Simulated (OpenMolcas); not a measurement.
# Pr²⁺ among point charges: CASSCF levels and susceptibility, part 2 of 2

Aim: the splitting of the states of Pr²⁺ in the field of 8 point charges, its lowest levels with spin-orbit coupling and its magnetic susceptibility.

OpenMolcas 26.06; ANO-RCC-VDZP, DKH2, active space 3 electrons in 7 orbitals (4f), orbitals: highest spin of each parity. Surroundings: 8 point charges of -0.5 e arranged as a cube (Oh), 2.62 Å from the ion.

## 5. State interaction with spin-orbit coupling

The input, a.inp:

```
&RASSI
NrOfJobIphs=2 35 96
1 2 3 4 5 6 7 8 9 10 11 12 13 14 15 16 17 18 19 20 21 22 23 24 25 26 27
28 29 30 31 32 33 34 35
1 2 3 4 5 6 7 8 9 10 11 12 13 14 15 16 17 18 19 20 21 22 23 24 25 26 27
28 29 30 31 32 33 34 35 36 37 38 39 40 41 42 43 44 45 46 47 48 49 50 51
52 53 54 55 56 57 58 59 60 61 62 63 64 65 66 67 68 69 70 71 72 73 74 75
76 77 78 79 80 81 82 83 84 85 86 87 88 89 90 91 92 93 94 95 96
IphNames
JOB001
JOB002
EJob
SpinOrbit
DIPRint=1.0
SOCoupling=1000.0
Subsets=2
Property=9
'ANGMOM' 1 'ANGMOM' 2 'ANGMOM' 3 'MLTPL  1' 1 'MLTPL  1' 2 'MLTPL  1' 3
'AMFI' 1 'AMFI' 2 'AMFI' 3
SOProperty=3
'ANGMOM' 1 'ANGMOM' 2 'ANGMOM' 3
```

Log:

```text
SPIN-FREE ENERGIES:
  (Shifted by EMIN (a.u.) =      -9230.8245389965)

 SF State       Relative EMIN(au)   Rel lowest level(eV)    D:o, cm**(-1)      L_eff

     1             0.0000000000        0.0000000000              0.0000         6.0
     2             0.0000273734        0.0007448684              6.0078         6.0
     3             0.0000786815        0.0021410315             17.2686         6.0
     4             0.0000786815        0.0021410315             17.2686         6.0
     5             0.0000786815        0.0021410315             17.2686         6.0
     6             0.0000895942        0.0024379831             19.6637         6.0
     7             0.0000895942        0.0024379831             19.6637         6.0
     8             0.0000895942        0.0024379831             19.6637         6.0
     9             0.0006464074        0.0175896425            141.8700         6.0
    10             0.0006464074        0.0175896425            141.8700         6.0
    11             0.0006823337        0.0185672458            149.7549         6.0
    12             0.0006823337        0.0185672458            149.7549         6.0
    13             0.0006823337        0.0185672458            149.7549         6.0
    36             0.0558147176        1.5187958399          12249.9146         5.0
    37             0.0558147176        1.5187958399          12249.9146         5.0
    38             0.0558147176        1.5187958399          12249.9146         5.0
    39             0.0558884291        1.5208016306          12266.0924         5.0
    40             0.0558884291        1.5208016306          12266.0924         5.0
    41             0.0562152639        1.5296952580          12337.8243         5.0
    42             0.0562152639        1.5296952580          12337.8243         5.0
    43             0.0562152639        1.5296952580          12337.8243         5.0
    44             0.0563620769        1.5336902444          12370.0461         5.0
    45             0.0563620769        1.5336902444          12370.0461         5.0
    46             0.0563620769        1.5336902444          12370.0461         5.0
    14             0.0570278278        1.5518062480          12516.1615         3.0
    15             0.0574916302        1.5644269548          12617.9543         0.0
    16             0.0575249751        1.5653343150          12625.2727         3.0
    17             0.0575249751        1.5653343150          12625.2727         3.0
    18             0.0575249751        1.5653343150          12625.2727         3.0
    19             0.0576140354        1.5677577701          12644.8192         3.0
    20             0.0576140354        1.5677577701          12644.8192         3.0
    21             0.0576140354        1.5677577701          12644.8192         3.0
    47             0.0745366603        2.0282458540          16358.9061         4.0
    48             0.0745366603        2.0282458540          16358.9061         4.0
    49             0.0745366603        2.0282458540          16358.9061         4.0
    50             0.0747040294        2.0328001980          16395.6393         4.0
    51             0.0747040294        2.0328001980          16395.6393         4.0
    52             0.0747776803        2.0348043406          16411.8038         4.0
    53             0.0747776803        2.0348043406          16411.8038         4.0
    54             0.0747776803        2.0348043406          16411.8038         4.0
Eigenvalues of complex Hamiltonian:
   -----------------------------------
  (Shifted by EMIN (a.u.) =      -9230.8245389965)

 SO State       Relative EMIN(au)   Rel lowest level(eV)    D:o, cm**(-1)     J-value

     1            -0.0123916454        0.0000000000              0.0000         3.4
     2            -0.0123916454        0.0000000000              0.0000         3.5
     3            -0.0123916454        0.0000000001              0.0000         3.7
     4            -0.0123916454        0.0000000001              0.0000         3.7
     5            -0.0122351632        0.0042580972             34.3439         3.9
     6            -0.0122351632        0.0042580970             34.3439         3.3
     7            -0.0122351632        0.0042580970             34.3439         3.3
     8            -0.0122351632        0.0042580972             34.3439         3.9
     9            -0.0118579333        0.0145230463            117.1363         3.6
    10            -0.0118579333        0.0145230463            117.1363         3.6
    11            -0.0057059390        0.1819273376           1467.3429         4.4
    12            -0.0057059390        0.1819273376           1467.3429         4.4
    13            -0.0056520311        0.1833942472           1479.1744         4.1
    14            -0.0056520311        0.1833942472           1479.1744         4.2
    15            -0.0056520311        0.1833942473           1479.1744         4.6
    16            -0.0056520311        0.1833942473           1479.1744         4.7
    17            -0.0055421770        0.1863835295           1503.2845         4.4
    18            -0.0055421770        0.1863835295           1503.2845         4.4
    19            -0.0053856475        0.1906429137           1537.6388         4.1
    20            -0.0053856475        0.1906429139           1537.6388         4.7
    21            -0.0053856475        0.1906429139           1537.6388         4.7
    22            -0.0053856475        0.1906429137           1537.6388         4.1
    23             0.0015601966        0.3796489599           3062.0754         5.2
    24             0.0015601966        0.3796489599           3062.0754         5.2
    25             0.0016064888        0.3809086358           3072.2353         5.1
    26             0.0016064888        0.3809086359           3072.2353         5.3
    27             0.0016064888        0.3809086359           3072.2353         5.3
    28             0.0016064888        0.3809086358           3072.2353         5.2
    29             0.0016594085        0.3823486527           3083.8499         5.2
    30             0.0016594085        0.3823486527           3083.8499         5.2
    31             0.0018737876        0.3881822056           3130.9006         5.2
    32             0.0018737876        0.3881822056           3130.9006         5.2
    33             0.0019164709        0.3893436783           3140.2685         5.6
    34             0.0019164709        0.3893436783           3140.2685         5.6
    35             0.0019164709        0.3893436781           3140.2685         4.9
    36             0.0019164709        0.3893436781           3140.2685         4.8
    37             0.0092468796        0.5888142606           4749.1073         5.9
    38             0.0092468796        0.5888142606           4749.1073         6.2
    39             0.0092468796        0.5888142606           4749.1073         5.9
    40             0.0092468796        0.5888142606           4749.1073         6.2
    41             0.0092691120        0.5894192358           4753.9867         6.0
Weights of the five most important spin-orbit-free states for each spin-orbit state.

 SO State  Total energy (au)           Spin-free states, spin, and weights
 -------------------------------------------------------------------------------------------------------
    1        -0.012392       1 1.5  0.1936    4 1.5  0.1798    5 1.5  0.1228    3 1.5  0.1147    6 1.5  0.0859
    2        -0.012392       4 1.5  0.1978    1 1.5  0.1936    3 1.5  0.1134    5 1.5  0.1060    6 1.5  0.0851
    3        -0.012392       1 1.5  0.1936    3 1.5  0.1792    5 1.5  0.1487    4 1.5  0.0894    8 1.5  0.0876
    4        -0.012392       1 1.5  0.1936    5 1.5  0.1788    3 1.5  0.1491    4 1.5  0.0894    8 1.5  0.0868
    5        -0.012235       2 1.5  0.1635    8 1.5  0.1128    7 1.5  0.1113    6 1.5  0.1108   13 1.5  0.0753
    6        -0.012235       2 1.5  0.1635    6 1.5  0.1128    7 1.5  0.1121    8 1.5  0.1101    3 1.5  0.0725
    7        -0.012235       2 1.5  0.1635    7 1.5  0.1119    8 1.5  0.1116    6 1.5  0.1115    3 1.5  0.0721
    8        -0.012235       2 1.5  0.1635    8 1.5  0.1121    6 1.5  0.1115    7 1.5  0.1114   13 1.5  0.0752
    9        -0.011858      10 1.5  0.2070    9 1.5  0.2070   13 1.5  0.1847   12 1.5  0.1847   11 1.5  0.1847
   10        -0.011858      10 1.5  0.2070    9 1.5  0.2070   13 1.5  0.1847   12 1.5  0.1847   11 1.5  0.1847
   11        -0.005706       6 1.5  0.1519    8 1.5  0.1519    7 1.5  0.1519    4 1.5  0.1428    5 1.5  0.1428
   12        -0.005706       8 1.5  0.1519    6 1.5  0.1519    7 1.5  0.1519    4 1.5  0.1428    3 1.5  0.1428
```

Time for these steps: 35 s (1 thread, shared host).

States without spin-orbit coupling:

```
state  degeneracy  E (cm-1)  free-ion L (%)
  4A1           1         0         I (100)
  4A2           1         6         I (100)
  4T1           3        17         I (100)
  4T2           3        20         I (100)
   4E           2       142         I (100)
  4T2           3       150         I (100)
  2T1           3     12250         H (100)
   2E           2     12266         H (100)
  2T2           3     12338         H (100)
  2T1           3     12370         H (100)
  4A2           1     12516         F (100)
  4A1           1     12618         S (100)
  4T2           3     12625         F (100)
  4T1           3     12645         F (100)
  2T2           3     16359          G (99)
   2E           2     16396         G (100)
  2T1           3     16412         G (100)
  2A1           1     16431         G (100)
  2T1           3     18533         K (100)
   2E           2     18560         K (100)
  2T2           3     18568         K (100)
  2A2           1     18577         K (100)
  2T1           3     18668         K (100)
  2T2           3     18672         K (100)
```

With spin-orbit coupling:

```csv
E (cm-1),Degeneracy,Label,2S+1,J,abs mJ (%),g
0.0,4,Γ8,4,4.50,5/2 (49),
34.3,4,Γ8,4,4.50,3/2 (49),
117.1,2,Γ6,4,4.50,1/2 (58),2.68 2.68 2.68
1467,2,Γ6,4,5.50,7/2 (73),3.52 3.52 3.52
1479,4,Γ8,4,5.50,5/2 (37),
1503,2,Γ7,4,5.50,3/2 (46),3.50 3.50 3.50
1538,4,Γ8,4,5.50,1/2 (42),
3062,2,Γ6,4,6.50,9/2 (69),5.51 5.51 5.51
3072,4,Γ8,4,6.50,7/2 (38),
3084,2,Γ7,4,6.50,5/2 (63),2.71 2.71 2.71
3131,2,Γ7,4,6.50,3/2 (58),2.03 2.03 2.03
3140,4,Γ8,4,6.50,1/2 (44),
4749,4,Γ8,4,7.50,11/2 (39),
4754,4,Γ8,4,7.50,5/2 (27),
4852,4,Γ8,4,7.50,3/2 (29),
4853,2,Γ7,4,7.50,13/2 (40),6.82 6.82 6.82
4859,2,Γ6,4,7.50,1/2 (52),5.99 5.99 5.99
13352,4,Γ8,2,4.50,7/2 (47),
13416,2,Γ6,2,4.50,1/2 (58),3.48 3.48 3.48
13429,4,Γ8,2,4.48,3/2 (34),
13544,4,Γ8,4,1.55,3/2 (50),
14316,4,Γ8,4,2.50,1/2 (50),
14340,2,Γ7,4,2.50,3/2 (83),1.68 1.68 1.68
15038,4,Γ8,4,1.50,1/2 (50),
```

The table of states holds 24 of 55 computed; the rest, higher up, is left out. Principal g values are given for doublets only; a zero marks a field direction without first-order Zeeman splitting.

Powder χT (cm³ K/mol): 0.89 at 2 K, 0.99 at 5 K, 1.15 at 10 K, 1.36 at 20 K, 1.54 at 50 K, 1.62 at 100 K, 1.66 at 150 K, 1.68 at 200 K, 1.69 at 250 K, 1.71 at 300 K.

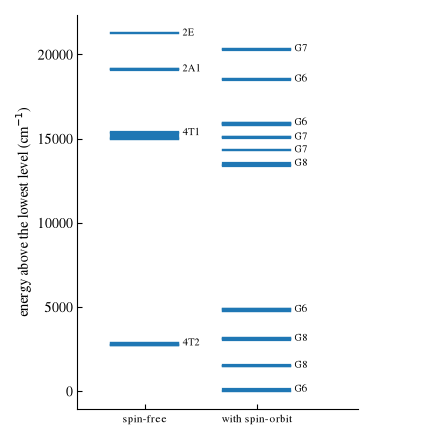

The states in the field without (left) and with (right) spin-orbit coupling.

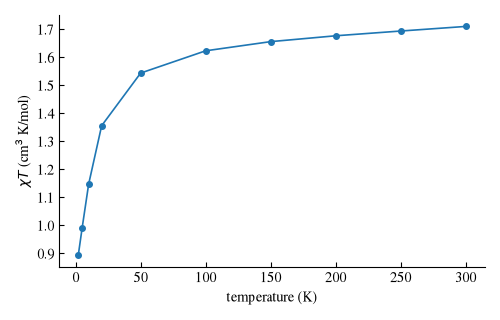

χT against temperature.

Stevens parameters of the J = 9/2 multiplet, 117 cm⁻¹ wide (cm⁻¹): B40 = 1.820e-02, B44 = 9.096e-02, B60 = -2.266e-04, B64 = 4.759e-03.

Orbitals of the lowest block (energies include the constant potential of the surroundings):

```
shell     space  energy (hartree)  mean occupation  ⟨r²⟩ (bohr²)
   1s  inactive        -1548.6285            2.000      0.000755
   2s  inactive         -252.9991            2.000        0.0124
   2p  inactive         -226.4802            6.000       0.00995
   3s  inactive          -56.0200            2.000        0.0840
   3p  inactive          -47.3845            6.000        0.0840
   3d  inactive          -35.0895           10.000        0.0717
   4s  inactive          -11.5887            2.000         0.437
   4p  inactive           -8.6585            6.000         0.493
   4d  inactive           -4.3135           10.000         0.617
   4f      RAS2                              3.000          1.51
   5s  inactive           -1.4397            2.000          2.65
   5p  inactive           -0.6399            6.000          3.54
```

## 6. Outcome

The summary covers parts 1 to 2.

| quantity | value |
| --- | --- |
| method | CASSCF |
| spin-free ground state | 4A1, 1-fold in its orbital part |
| first state of the same spin within the active space | 4A2 at 6.01 cm⁻¹ |
| lowest level | 4-fold Γ8 |
| next level | 34.3 cm⁻¹ |
| χT at 300 K | 1.71 cm³ K/mol |
| effective moment at 300 K | 3.70 μB |

**Reading.** The spin-free ground state (4A1) comes to 100 % from free-ion I terms and keeps the highest spin of the shell. The doublets rest on orbitals optimised for another spin in at least one step, which raises them against the optimised states. Not all states of the active space went into the spin-orbit step. High states of lower spin are left out of the spin-orbit mixing, and CASSCF puts spin-flip levels too high. Point charges carry no covalency, so the field is a model and not that of real ligands.

The OpenMolcas run behind this took 35 s (wall time) on one thread (processor not recorded). The command was `OMP_NUM_THREADS=1 MOLCAS_MEM=2252 MOLCAS_PROJECT=a pymolcas a.inp > a.log`.
